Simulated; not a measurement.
# C₄H₉ (doublet): PBE, BLYP, r2SCAN, PBE0, B3LYP, r2SCAN0 over a series of basis sets

Aim: see how these functionals change with the basis for C₄H₉ (doublet), beside the wave-function levels in the same sets.

Method: all electrons in the functionals; program: unnamed code, Gaussian basis.

Plan: PBE, BLYP, r2SCAN, PBE0, B3LYP, r2SCAN0, at STO-3G; 6-31G; 6-31G*; cc-pVDZ; cc-pVTZ; cc-pVQZ (not every functional at every point).

15 further runs of the same task are left out: 2 that didn't finish, 13 set aside as unsound or not needed.

## 1. The system

The geometry is an MP2(full)/6-31G* stationary point (not a proven minimum).

13 atoms, charge 0, spin multiplicity 2.

Atoms are counted from 1 here; the program's logs count them from 0.

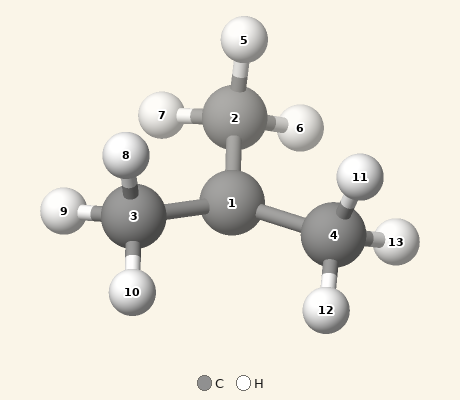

The structure; carbon grey, hydrogen white; atoms are numbered from 1 in the order of the file.

No dispersion term is added. B3LYP takes the VWN-RPA correlation.

## 2. PBE, STO-3G

The input, in.yaml:

```yaml
crystal:
  periodic: [false, false, false]
  atoms:
    - {symbol: C, position_ang: [0.000000, 0.000000, 0.178426]}
    - {symbol: C, position_ang: [0.000000, 1.478187, -0.034369]}
    - {symbol: C, position_ang: [1.280147, -0.739093, -0.034369]}
    - {symbol: C, position_ang: [-1.280147, -0.739093, -0.034369]}
    - {symbol: H, position_ang: [0.000000, 1.731496, -1.107295]}
    - {symbol: H, position_ang: [-0.887043, 1.945769, 0.404062]}
    - {symbol: H, position_ang: [0.887043, 1.945769, 0.404062]}
    - {symbol: H, position_ang: [1.499520, -0.865748, -1.107295]}
    - {symbol: H, position_ang: [2.128607, -0.204683, 0.404062]}
    - {symbol: H, position_ang: [1.241564, -1.741086, 0.404062]}
    - {symbol: H, position_ang: [-1.499520, -0.865748, -1.107295]}
    - {symbol: H, position_ang: [-1.241564, -1.741086, 0.404062]}
    - {symbol: H, position_ang: [-2.128607, -0.204683, 0.404062]}
basis:
  gaussian: {orbitals: STO-3G}
magnetization: {spin_polarized: true, initial_magnetization: 1}
hamiltonian: {xc: {name: PBE}}
output: {orbitals: {seedname: orbitals}}
```

Run with:

```console
dft run in.yaml --threads 1 --pin off --events-out ev --progress --plain --max-ram 3956MiB --backend cpu
```

The log of the run, cut to the lines that bear on the results:

```text
Functional definition: PBE
  name "PBE"
  cite "Perdew, Burke & Ernzerhof, Phys. Rev. Lett. 77, 3865 (1996) doi:10.1103/PhysRevLett.77.3865"
  parent pbe
[...]
406 factors; integrals over basis functions are off by at most 3.3e-5 eV
[...]
mean field -4236.08038652 eV, -155.6730828863 hartree, gradient 6.1e-6 eV, S^2 0.753010; 0 other end points of the search recorded, 0 dependent functions left out
reference -4236.08041097 eV, -155.6730837845 hartree; 17, 16 occupied and 12, 13 virtual orbitals, 406 factors
Total energy: -4236.08041097 eV, -155.6730837845 hartree
```

Wall time 1.4 s (1 thread of AMD EPYC 7R13, shared host).

From the report: ⟨S²⟩ of the determinant 0.753 (pure doublet: 0.75).

## 3. PBE, 6-31G

in.yaml: that of step 2 with these lines changed.

```diff
@@ -17,3 +17,3 @@
 basis:
-  gaussian: {orbitals: STO-3G}
+  gaussian: {orbitals: 6-31G}
 magnetization: {spin_polarized: true, initial_magnetization: 1}
```

Launched as before.

The log of the run, cut to the lines that bear on the results:

```text
Functional definition: PBE
  name "PBE"
  cite "Perdew, Burke & Ernzerhof, Phys. Rev. Lett. 77, 3865 (1996) doi:10.1103/PhysRevLett.77.3865"
  parent pbe
[...]
796 factors; integrals over basis functions are off by at most 1.8e-4 eV
[...]
mean field -4286.49177501 eV, -157.5256672432 hartree, gradient 3.9e-5 eV, S^2 0.752976; 0 other end points of the search recorded, 0 dependent functions left out
reference -4286.49179748 eV, -157.5256680691 hartree; 17, 16 occupied and 37, 38 virtual orbitals, 796 factors
Total energy: -4286.49179748 eV, -157.5256680691 hartree
```

It took 2 s on 1 thread of AMD EPYC 7R13, shared host.

From the report: ⟨S²⟩ of the determinant 0.753 (pure doublet: 0.75).

## 4. PBE, 6-31G*

in.yaml: that of step 3 with these lines changed.

```diff
@@ -17,3 +17,3 @@
 basis:
-  gaussian: {orbitals: 6-31G}
+  gaussian: {orbitals: "6-31G*"}
 magnetization: {spin_polarized: true, initial_magnetization: 1}
```

Same command.

The log of the run, cut to the lines that bear on the results:

```text
Functional definition: PBE
  name "PBE"
  cite "Perdew, Burke & Ernzerhof, Phys. Rev. Lett. 77, 3865 (1996) doi:10.1103/PhysRevLett.77.3865"
  parent pbe
[...]
1068 factors; their error is unknown
[...]
mean field -4287.33186596 eV, -157.5565400159 hartree, gradient 3.6e-5 eV, S^2 0.753171; 0 other end points of the search recorded, 0 dependent functions left out
reference -4287.33188839 eV, -157.5565408403 hartree; 17, 16 occupied and 61, 62 virtual orbitals, 1068 factors
Total energy: -4287.33188839 eV, -157.5565408403 hartree
```

Wall time 2.6 s (1 thread of AMD EPYC 7R13, shared host).

From the report: ⟨S²⟩ of the determinant 0.753 (pure doublet: 0.75).

## 5. PBE, cc-pVDZ

in.yaml: that of step 4 with these lines changed.

```diff
@@ -17,3 +17,3 @@
 basis:
-  gaussian: {orbitals: "6-31G*"}
+  gaussian: {orbitals: cc-pVDZ}
 magnetization: {spin_polarized: true, initial_magnetization: 1}
```

Launched as before.

The log of the run, cut to the lines that bear on the results:

```text
Functional definition: PBE
  name "PBE"
  cite "Perdew, Burke & Ernzerhof, Phys. Rev. Lett. 77, 3865 (1996) doi:10.1103/PhysRevLett.77.3865"
  parent pbe
[...]
1242 factors; their error is unknown
[...]
mean field -4287.45408663 eV, -157.5610315430 hartree, gradient 1.9e-5 eV, S^2 0.753197; 0 other end points of the search recorded, 0 dependent functions left out
reference -4287.45411706 eV, -157.5610326613 hartree; 17, 16 occupied and 84, 85 virtual orbitals, 1242 factors
Total energy: -4287.45411706 eV, -157.5610326613 hartree
```

It took 3.1 s on 1 thread of AMD EPYC 7R13, shared host.

From the report: ⟨S²⟩ of the determinant 0.753 (pure doublet: 0.75).

## 6. PBE, cc-pVTZ

in.yaml: that of step 5 with these lines changed.

```diff
@@ -17,3 +17,3 @@
 basis:
-  gaussian: {orbitals: cc-pVDZ}
+  gaussian: {orbitals: cc-pVTZ}
 magnetization: {spin_polarized: true, initial_magnetization: 1}
```

Run with:

```console
dft run in.yaml --threads 5 --pin off --events-out ev --progress --plain --max-ram 130560MiB --backend cuda --devices 0, --max-vram 75GiB
```

The log of the run, cut to the lines that bear on the results:

```text
Functional definition: PBE
  name "PBE"
  cite "Perdew, Burke & Ernzerhof, Phys. Rev. Lett. 77, 3865 (1996) doi:10.1103/PhysRevLett.77.3865"
  parent pbe
[...]
1196 factors; their error is unknown
[...]
mean field -4288.94920281 eV, -157.6159760490 hartree, gradient 2.1e-5 eV, S^2 0.753432; 0 other end points of the search recorded, 0 dependent functions left out
reference -4288.94924796 eV, -157.6159777083 hartree; 17, 16 occupied and 229, 230 virtual orbitals, 1196 factors
Total energy: -4288.94924796 eV, -157.6159777083 hartree
```

Run time: 2 s. Hardware: 1 × H100 with 5 threads of AMD EPYC 7R13, shared host; peak host memory 0.83 GiB.

From the report: ⟨S²⟩ of the determinant 0.753 (pure doublet: 0.75).

## 7. PBE, cc-pVQZ

in.yaml: that of step 6 with these lines changed.

```diff
@@ -17,3 +17,3 @@
 basis:
-  gaussian: {orbitals: cc-pVTZ}
+  gaussian: {orbitals: cc-pVQZ}
 magnetization: {spin_polarized: true, initial_magnetization: 1}
```

The command is unchanged.

The log of the run, cut to the lines that bear on the results:

```text
Functional definition: PBE
  name "PBE"
  cite "Perdew, Burke & Ernzerhof, Phys. Rev. Lett. 77, 3865 (1996) doi:10.1103/PhysRevLett.77.3865"
  parent pbe
[...]
1255 factors; their error is unknown
[...]
mean field -4289.29385598 eV, -157.6286418195 hartree, gradient 6.8e-5 eV, S^2 0.753472; 0 other end points of the search recorded, 0 dependent functions left out
reference -4289.29390563 eV, -157.6286436442 hartree; 17, 16 occupied and 473, 474 virtual orbitals, 1255 factors
Total energy: -4289.29390563 eV, -157.6286436442 hartree
```

Wall time 2.6 s (1 × H100 with 5 threads of AMD EPYC 7R13, shared host); peak host memory 1.1 GiB.

From the report: ⟨S²⟩ of the determinant 0.753 (pure doublet: 0.75).

## 8. BLYP, cc-pVTZ

in.yaml: that of step 7 with these lines changed.

```diff
@@ -17,5 +17,4 @@
 basis:
-  gaussian: {orbitals: cc-pVQZ}
+  gaussian: {orbitals: cc-pVTZ}
 magnetization: {spin_polarized: true, initial_magnetization: 1}
-hamiltonian: {xc: {name: PBE}}
-output: {orbitals: {seedname: orbitals}}
+hamiltonian: {xc: {name: BLYP}}
```

The command is unchanged.

The log of the run, cut to the lines that bear on the results:

```text
Functional definition: BLYP
  name "BLYP"
  cite "Becke, Phys. Rev. A 38, 3098 (1988) doi:10.1103/PhysRevA.38.3098"
  cite "Lee, Yang & Parr, Phys. Rev. B 37, 785 (1988) doi:10.1103/PhysRevB.37.785"
[...]
1196 factors; their error is unknown
[...]
mean field -4292.56328697 eV, -157.7487911921 hartree, gradient 2.1e-5 eV, S^2 0.753015; 0 other end points of the search recorded, 0 dependent functions left out
reference -4292.56368085 eV, -157.7488056672 hartree; 17, 16 occupied and 229, 230 virtual orbitals, 1196 factors
Total energy: -4292.56368085 eV, -157.7488056672 hartree
```

Run time: 1.9 s. Hardware: 1 × H100 with 5 threads of AMD EPYC 7R13, shared host; peak host memory 0.82 GiB.

From the report: ⟨S²⟩ of the determinant 0.753 (pure doublet: 0.75).

## 9. BLYP, cc-pVQZ

in.yaml: that of step 8 with these lines changed.

```diff
@@ -17,3 +17,3 @@
 basis:
-  gaussian: {orbitals: cc-pVTZ}
+  gaussian: {orbitals: cc-pVQZ}
 magnetization: {spin_polarized: true, initial_magnetization: 1}
```

Launched as before.

The log of the run, cut to the lines that bear on the results:

```text
Functional definition: BLYP
  name "BLYP"
  cite "Becke, Phys. Rev. A 38, 3098 (1988) doi:10.1103/PhysRevA.38.3098"
  cite "Lee, Yang & Parr, Phys. Rev. B 37, 785 (1988) doi:10.1103/PhysRevB.37.785"
[...]
1255 factors; their error is unknown
[...]
mean field -4292.92655413 eV, -157.7621410141 hartree, gradient 4.5e-5 eV, S^2 0.753042; 0 other end points of the search recorded, 0 dependent functions left out
reference -4292.92694323 eV, -157.7621553132 hartree; 17, 16 occupied and 473, 474 virtual orbitals, 1255 factors
Total energy: -4292.92694323 eV, -157.7621553132 hartree
```

Wall time 2.6 s (1 × H100 with 5 threads of AMD EPYC 7R13, shared host); peak host memory 1.1 GiB.

From the report: ⟨S²⟩ of the determinant 0.753 (pure doublet: 0.75).

## 10. r2SCAN, STO-3G

in.yaml: that of step 9 with these lines changed.

```diff
@@ -17,4 +17,4 @@
 basis:
-  gaussian: {orbitals: cc-pVQZ}
+  gaussian: {orbitals: STO-3G}
 magnetization: {spin_polarized: true, initial_magnetization: 1}
-hamiltonian: {xc: {name: BLYP}}
+hamiltonian: {xc: {name: r2SCAN}}
```

Run with:

```console
dft run in.yaml --threads 1 --pin off --events-out ev --progress --plain --max-ram 3956MiB --backend cpu
```

The log of the run, cut to the lines that bear on the results:

```text
Functional definition: r2SCAN
  name "r2SCAN"
  cite "Furness, Kaplan, Ning, Perdew & Sun, J. Phys. Chem. Lett. 11, 8208 (2020) doi:10.1021/acs.jpclett.0c02405"
  cite "Furness, Kaplan, Ning, Perdew & Sun, J. Phys. Chem. Lett. 11, 9248 (2020) doi:10.1021/acs.jpclett.0c03077"
  parent r2scan
[...]
406 factors; integrals over basis functions are off by at most 3.3e-5 eV
[...]
mean field -4240.07022132 eV, -155.8197066108 hartree, gradient 2.4e-5 eV, S^2 0.755736; 0 other end points of the search recorded, 0 dependent functions left out
reference -4240.07022823 eV, -155.8197068645 hartree; 17, 16 occupied and 12, 13 virtual orbitals, 406 factors
Total energy: -4240.07022823 eV, -155.8197068645 hartree
```

It took 2.7 s on 1 thread of AMD EPYC 7R13, shared host.

From the report: ⟨S²⟩ of the determinant 0.756 (pure doublet: 0.75).

## 11. r2SCAN, 6-31G

in.yaml: that of step 10 with these lines changed.

```diff
@@ -17,3 +17,3 @@
 basis:
-  gaussian: {orbitals: STO-3G}
+  gaussian: {orbitals: 6-31G}
 magnetization: {spin_polarized: true, initial_magnetization: 1}
```

Launched as before.

The log of the run, cut to the lines that bear on the results:

```text
Functional definition: r2SCAN
  name "r2SCAN"
  cite "Furness, Kaplan, Ning, Perdew & Sun, J. Phys. Chem. Lett. 11, 8208 (2020) doi:10.1021/acs.jpclett.0c02405"
  cite "Furness, Kaplan, Ning, Perdew & Sun, J. Phys. Chem. Lett. 11, 9248 (2020) doi:10.1021/acs.jpclett.0c03077"
  parent r2scan
[...]
796 factors; integrals over basis functions are off by at most 1.8e-4 eV
[...]
mean field -4289.90455178 eV, -157.6510844761 hartree, gradient 8.3e-5 eV, S^2 0.756230; 0 other end points of the search recorded, 0 dependent functions left out
reference -4289.90455953 eV, -157.6510847608 hartree; 17, 16 occupied and 37, 38 virtual orbitals, 796 factors
Total energy: -4289.90455953 eV, -157.6510847608 hartree
```

It took 3.5 s on 1 thread of AMD EPYC 7R13, shared host.

From the report: ⟨S²⟩ of the determinant 0.756 (pure doublet: 0.75).

## 12. r2SCAN, 6-31G*

in.yaml: that of step 11 with these lines changed.

```diff
@@ -17,3 +17,3 @@
 basis:
-  gaussian: {orbitals: 6-31G}
+  gaussian: {orbitals: "6-31G*"}
 magnetization: {spin_polarized: true, initial_magnetization: 1}
```

The command is unchanged.

The log of the run, cut to the lines that bear on the results:

```text
Functional definition: r2SCAN
  name "r2SCAN"
  cite "Furness, Kaplan, Ning, Perdew & Sun, J. Phys. Chem. Lett. 11, 8208 (2020) doi:10.1021/acs.jpclett.0c02405"
  cite "Furness, Kaplan, Ning, Perdew & Sun, J. Phys. Chem. Lett. 11, 9248 (2020) doi:10.1021/acs.jpclett.0c03077"
  parent r2scan
[...]
1068 factors; their error is unknown
[...]
mean field -4290.80825623 eV, -157.6842950020 hartree, gradient 2.5e-5 eV, S^2 0.756623; 0 other end points of the search recorded, 0 dependent functions left out
reference -4290.80826395 eV, -157.6842952860 hartree; 17, 16 occupied and 61, 62 virtual orbitals, 1068 factors
Total energy: -4290.80826395 eV, -157.6842952860 hartree
```

Run time: 5.5 s. Hardware: 1 thread of AMD EPYC 7R13, shared host.

From the report: ⟨S²⟩ of the determinant 0.757 (pure doublet: 0.75).

## 13. r2SCAN, cc-pVDZ

in.yaml: that of step 12 with these lines changed.

```diff
@@ -17,3 +17,3 @@
 basis:
-  gaussian: {orbitals: "6-31G*"}
+  gaussian: {orbitals: cc-pVDZ}
 magnetization: {spin_polarized: true, initial_magnetization: 1}
```

Same command.

The log of the run, cut to the lines that bear on the results:

```text
Functional definition: r2SCAN
  name "r2SCAN"
  cite "Furness, Kaplan, Ning, Perdew & Sun, J. Phys. Chem. Lett. 11, 8208 (2020) doi:10.1021/acs.jpclett.0c02405"
  cite "Furness, Kaplan, Ning, Perdew & Sun, J. Phys. Chem. Lett. 11, 9248 (2020) doi:10.1021/acs.jpclett.0c03077"
  parent r2scan
[...]
1242 factors; their error is unknown
[...]
mean field -4291.18639145 eV, -157.6981912154 hartree, gradient 1.8e-5 eV, S^2 0.756595; 0 other end points of the search recorded, 0 dependent functions left out
reference -4291.18640265 eV, -157.6981916267 hartree; 17, 16 occupied and 84, 85 virtual orbitals, 1242 factors
Total energy: -4291.18640265 eV, -157.6981916267 hartree
```

Wall time 6 s (1 thread of AMD EPYC 7R13, shared host).

From the report: ⟨S²⟩ of the determinant 0.757 (pure doublet: 0.75).

(Continued in part 2 of 3.)
